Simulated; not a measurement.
**Run report: Zn3Cd2S5, single-point calculation**

System: Zn3Cd2S5 (I-4m2, 10 atoms in the cell).
Method: DFT PBE, scalar-relativistic, plane waves, PAW, no spin polarisation.

The structure was made by a generator, so it may or may not be a known phase.

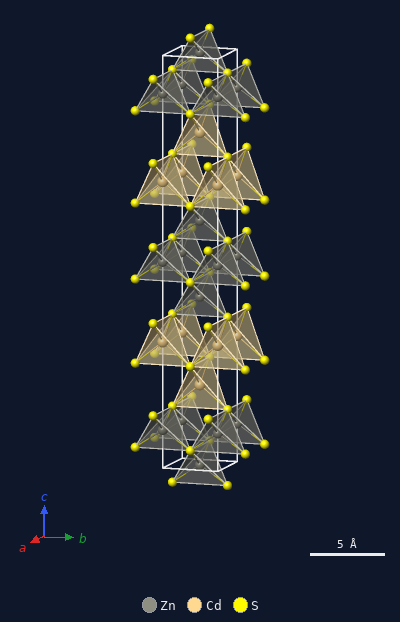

*The structure as given in the input (polyhedral view of the cell 2 times as large as that of the calculation, set on its symmetry axes, seen slightly off an axis; polyhedra are completed across the faces of the cell). An atom can appear more than once, as a periodic image.*

## Key numbers

```csv
quantity,value
outcome,converged
space group (tolerance 0.01 Å),I-4m2 (119)
electrons treated,106
free energy,−30983.7039 eV
Fermi energy,6.703 eV
gap on the k-point mesh,1.45 eV
gap on the band path,1.45 eV
hardware,"4 threads of AMD EPYC (Zen 3), 192 GiB of memory available, shared host"
wall time,53 s (CPU time 3.5 min)
peak memory,1.3 GiB
```

## The input
```yaml
crystal:
  lattice:
    - [-1.9811098883, 1.9811098883, 14.2405017966]
    - [1.9811098883, -1.9811098883, 14.2405017966]
    - [1.9811098883, 1.9811098883, -14.2405017966]
  atoms:
    - { symbol: Zn, position: [0.9076630597, 0.9076630597, 0.0] }
    - { symbol: Zn, position: [0.5, 0.5, 0.0] }
    - { symbol: Zn, position: [0.0923369403, 0.0923369403, 0.0] }
    - { symbol: Cd, position: [0.6942158803, 0.6942158803, 0.0] }
    - { symbol: Cd, position: [0.3057841197, 0.3057841197, 0.0] }
    - { symbol: S, position: [0.5461450272, 0.0461450272, 0.5] }
    - { symbol: S, position: [0.1381468454, 0.6381468454, 0.5] }
    - { symbol: S, position: [0.75, 0.25, 0.5] }
    - { symbol: S, position: [0.3618531546, 0.8618531546, 0.5] }
    - { symbol: S, position: [0.9538549728, 0.4538549728, 0.5] }
basis:
  ecutwfc: 420
kpoints:
  mp_grid: { grid: [10, 10, 10] }
  band_path: { path: [VBM, CBM], npoints: 2 }
hamiltonian:
  xc: pbe
scf:
  occupations: { method: gaussian, width: 0.02 }
output:
  forces: false
  stress: false
  eigenvalues: true
checkpoint:
  read: start.run
  write: ck
  compress: false
  write_wavefunctions: false
  write_every: 100000
```

Command:
```bash
dft run input.yaml --threads 4 --pin off --max-ram 8192MiB --backend cpu --events-out ev --progress --plain --runs-dir out
```

## The program's output
```
Warning: checkpoint.read: basis.xc_grid differs: saved 2, current 1 (points along each axis for each point of the dense box; where the key is left out runs that use forces, runs that use the stress, dielectric runs by a finite field, finite-displacement phonons, runs of phonons.displacement_patterns under a GGA or a meta-GGA, phonons by method: dfpt, dielectric runs by the response, runs on support functions, runs on PAW files under a meta-GGA or a hybrid on one, runs at kind: all_electron or under a hybrid on a GGA, runs under a text's formulas of a gradient, and runs on PAW files that evaluate rPW86 or Becke's exchange or LYP's correlation can take a finer level, which can go by the root key accuracy; a number is taken as typed: the saved number, typed, holds this deck to the state's level, where the deck is accepted there); the SCF iterates at this deck's level from the saved density; a trajectory continued from that state goes on on another energy surface; basis.xc_grid: 2, typed and accepted, keeps it on the saved one
Warning: checkpoint.read: basis.fft_grid_basis: the saved state records [[1, -1, 0], [0, 1, 0], [1, 0, 1]]; without it this run's FFT boxes would lie on [[1, 0, 1], [0, 1, 1], [0, 0, 1]]; this run lays them on the saved basis, on which the saved density and orbitals are stored
Engine: dft, x86_64-unknown-linux-gnu
Pseudopotentials: kind: paw
Pseudopotential: Zn, paw, valence charge 12, recommended cutoff 420 eV (normal), Zn.paw
Pseudopotential: Cd, paw, valence charge 20, recommended cutoff 420 eV (normal), Cd.paw
Pseudopotential: S, paw, valence charge 6, recommended cutoff 420 eV (normal), S.paw
Functional definition: PBE
  parameter kappa = 0.804
  parameter beta = 0.06672455060314922
  exchange = pbe_x(kappa = kappa, mu = beta*pi^2/3)
  correlation = pbe_c(beta = beta)
Crystal: 10 atoms, lattice volume = 223.564 Å³
Basis set: ecut = 420 eV, 4411 PW (Γ), FFT grids on a1−a2, a2, a1+a3
Bands: 64, of which v1, the nominal top of the filled ones, is band 53 counted from 1 (52 counted from 0)
Symmetry: 8 space group operations
Space group: I-4m2 (ITA 119), of the structure as read, at distance tolerance 6.1e-5 Å
k-points: 102 of 1000 (time reversal used)
Non-local potential: Zn, projectors of the file, l = 0: 2, l = 1: 2, l = 2: 3, l = 3: 1
Non-local potential: Cd, projectors of the file, l = 0: 3, l = 1: 2, l = 2: 2, l = 3: 1
Non-local potential: S, projectors of the file, l = 0: 2, l = 1: 2, l = 2: 2
PAW form: soft (Blöchl's): semilocal exchange-correlation on the pseudo side does not see the compensation charge
PAW one-centre angular grid: Zn, 590 points (default); XC on 64 Gauss nodes
PAW one-centre angular grid: Cd, 590 points (default); XC on 64 Gauss nodes
PAW one-centre angular grid: S, 110 points (default); XC on 64 Gauss nodes
Initial density: read from a saved state, or passed on in memory by an earlier SCF of this step, an earlier step, the calling program or the single point that the run made first
Initial wavefunctions: pseudopotential atomic-orbital guess
Functional: x = pbe(κ = 0.804, μ = 0.2195149727645171), c = pbe(β = 0.06672455060314922)
iter 1 solved again at ethr=1.39e-7 eV; its pass at ethr=3.10e-3 eV (dr2=1.47e-4 eV) is discarded
SCF iter   1: F=—  HF=-30983.703765 eV  |F-HF|=—  |Δ(HF+E_count)|=         —  Δρ=5.24e-6  dr2=5.44e-8  ethr=1.39e-7  ⟨swp⟩=3.9  Hψ=44311  notcnv=0  defer=4
eigensolver tolerance schedule: the retry pair's looser diagonalisation over-reported the residual by 2699.70 of it (diagonalisation noise at 0.14 of the residual, at the tolerance the schedule requests for it); recorded, not acted on — ethr = c·dr2/N_el stays at c = 1.0e-1
preconditioner: auto → Resta (q_TF=auto, 2.409 Å⁻¹)  ε∞=5.8  [insulator: Δε(μ)=1.448 eV  Ē_g=10.746 eV  σ=0.020 eV  W_gap=1.00  n_scr=54 (ndim 8)  ℏωp=23.6 eV  f_vac=0.072  D(μ)=0.00/eV (n_scr^D=0)  ε∞_Penn≈5.8]
SCF iter   2: F=—  HF=-30983.703941 eV  |F-HF|=—  |Δ(HF+E_count)|=   1.75e-4  Δρ=2.40e-6  dr2=1.79e-8  ethr=5.13e-11  ⟨swp⟩=6.1  Hψ=21051  notcnv=0
SCF iter   3: F=-30983.703941 eV  HF=-30983.703941 eV  |F-HF|=1.33e-8  |Δ(HF+E_count)|=   1.31e-8  Δρ=1.76e-6  dr2=8.44e-9  ethr=1.69e-11  ⟨swp⟩=1.0  Hψ=16413  notcnv=0
SCF 1 converged in 3 iterations: F = -30983.703941 eV  dr2 = 8.44e-9
  greatest PAW one-centre occupation: 1.000 electrons in one spin orbital (limit 2), on the Cd atom at site 4 (counted from 0), in its partial waves of l = 0
NSCF: frozen V_eff on 30 k-points
NSCF: frozen V_eff on 30 k-points
NSCF: frozen V_eff on 30 k-points
NSCF: frozen V_eff on 28 k-points
NSCF: frozen V_eff on 3 k-points
NSCF: frozen V_eff on 9 k-points
NSCF: frozen V_eff on 9 k-points
NSCF: frozen V_eff on 3 k-points
NSCF: frozen V_eff on 3 k-points
NSCF: frozen V_eff on 3 k-points
SCF converged after 3 iterations
Free energy (F): -30983.703941 eV
Harris-Foulkes:  -30983.703941 eV  (|F-HF|=1.33e-8)
Internal energy: -30983.703941 eV  (E = F + TS)
E sigma→0 (E₀):  -30983.703941 eV
Fermi energy:    6.703092 eV
--- Per-component energies (eV) ---
  E_band       = -1031.719350
  E_kinetic    = 1934.892256
  E_local      = -14638.061973  (includes V_loc(G=0)·N_el)
  E_nonlocal   = 2053.780570
  E_hartree    = 6476.177635
  E_xc         = -1248.872100
  E_vxc        = -1034.043451  (∫ρ·V_xc dr)
  E_paw        = -16654.789701  (= ΣΔE_a)
  E_vpaw       = -2300.642972  (= ΣTr[D̂ρ^β])
  E_aug_tail   = -0.001074  (compensation charges beyond the density's cutoff)
  E_ewald      = -8906.829553
  E_smearing   = -0.000000  (= −TS)
  E_closure    = 0.000000  (closes the sum)
  Σ components = -30983.703941   (vs F -30983.703941, Δ=0.00e0)
--- Band table (eV; the first three rows and the last of 102) ---
  k-point 0: bands = ["-95.3740", "-95.3740", "-56.4604", "-56.4604", "-56.4540", "-56.4540", "-56.4241", "-56.4239", "-6.7672", "-6.4404", "-6.2491", "-5.9229", "-5.7838", "-1.7240", "-1.6626", "-1.6626", "-1.5111", "-1.5111", "-1.4602", "-1.4222", "-1.3337", "-1.2758", "-1.2504", "-0.2154", "-0.2087", "-0.1909", "-0.1909", "-0.0933", "-0.0933", "0.0156", "0.0244", "0.0244", "0.0699", "0.2256", "0.2285", "0.2536", "0.2870", "0.3016", "2.0417", "2.1329", "3.9042", "3.9042", "3.9857", "3.9919", "4.2985", "4.2985", "5.1968", "5.1968", "5.2086", "5.2086", "5.8606", "5.9792", "5.9792", "7.4268", "9.3439", "9.4461", "9.6769", "9.7863", "10.0122", "10.4336", "11.0925", "11.2542", "12.4343", "12.4343"]
  k-point 1: bands = ["-95.3740", "-95.3740", "-56.4605", "-56.4604", "-56.4541", "-56.4540", "-56.4241", "-56.4239", "-6.6838", "-6.3799", "-6.2018", "-5.9086", "-5.7812", "-1.6961", "-1.6523", "-1.6480", "-1.5382", "-1.5183", "-1.4136", "-1.3723", "-1.2988", "-1.2684", "-1.2653", "-0.1971", "-0.1890", "-0.1712", "-0.1646", "-0.0983", "-0.0898", "-0.0074", "0.0359", "0.0658", "0.1038", "0.2184", "0.2370", "0.2472", "0.2753", "0.3440", "1.9930", "2.0541", "3.5013", "3.5257", "3.7437", "3.8151", "4.2193", "4.2692", "4.9079", "4.9370", "5.1856", "5.3106", "5.4609", "5.6955", "5.7864", "8.2425", "9.6105", "9.6828", "10.0645", "10.2449", "10.3997", "10.7609", "11.4954", "11.5878", "11.9567", "12.6944"]
  k-point 2: bands = ["-95.3740", "-95.3740", "-56.4606", "-56.4606", "-56.4542", "-56.4542", "-56.4240", "-56.4239", "-6.4558", "-6.2185", "-6.0794", "-5.8717", "-5.7764", "-1.6445", "-1.6101", "-1.6070", "-1.5438", "-1.4678", "-1.3535", "-1.3352", "-1.3020", "-1.3011", "-1.1161", "-0.1913", "-0.1405", "-0.1077", "-0.0900", "-0.0806", "-0.0606", "-0.0284", "0.0981", "0.1388", "0.1688", "0.1942", "0.2267", "0.2345", "0.2739", "0.4396", "1.8340", "1.8876", "2.8329", "2.8406", "3.3827", "3.4719", "3.9821", "4.1456", "4.1934", "4.4158", "4.4246", "5.0829", "5.1846", "5.4684", "5.4846", "9.2753", "10.0600", "10.2115", "11.0527", "11.1597", "11.2043", "11.2364", "11.4591", "12.2547", "12.2711", "12.6192"]
  k-point 101: bands = ["-95.3740", "-95.3740", "-56.4604", "-56.4604", "-56.4540", "-56.4540", "-56.4241", "-56.4239", "-6.7569", "-6.4970", "-6.0958", "-6.0660", "-5.7477", "-1.7244", "-1.6625", "-1.6625", "-1.5110", "-1.5110", "-1.4605", "-1.4219", "-1.3339", "-1.2758", "-1.2504", "-0.2177", "-0.2082", "-0.1903", "-0.1903", "-0.0948", "-0.0948", "0.0006", "0.0253", "0.0253", "0.0824", "0.2244", "0.2285", "0.2536", "0.2870", "0.3313", "1.6973", "2.9460", "2.9468", "3.8650", "3.8650", "4.4770", "4.4770", "4.7686", "4.7686", "5.0473", "5.1617", "5.6434", "5.6434", "5.8313", "5.8313", "8.1069", "8.4314", "9.4445", "9.7888", "10.1314", "10.1429", "10.3716", "10.7146", "11.9297", "12.0391", "12.6882"]
```

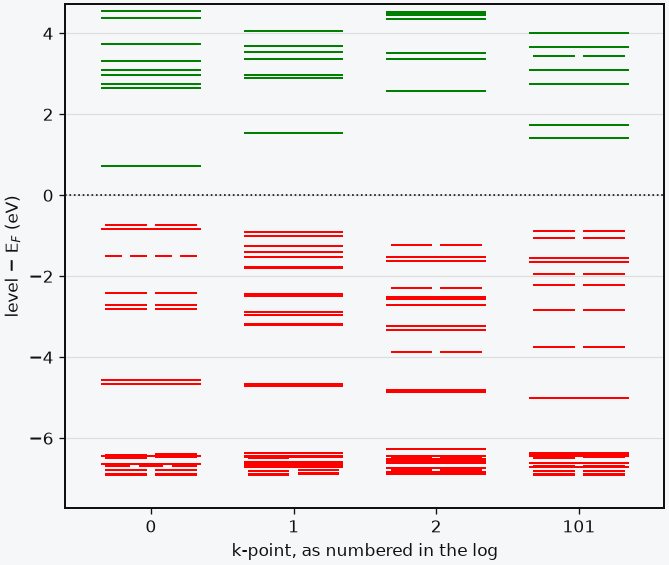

*Kohn–Sham levels near the Fermi level (dotted) at the few k-points that the log prints; levels within 0.02 eV of each other stand side by side.*

Among these points the highest filled and lowest empty levels are 1.45 eV apart, which is the gap on the mesh.
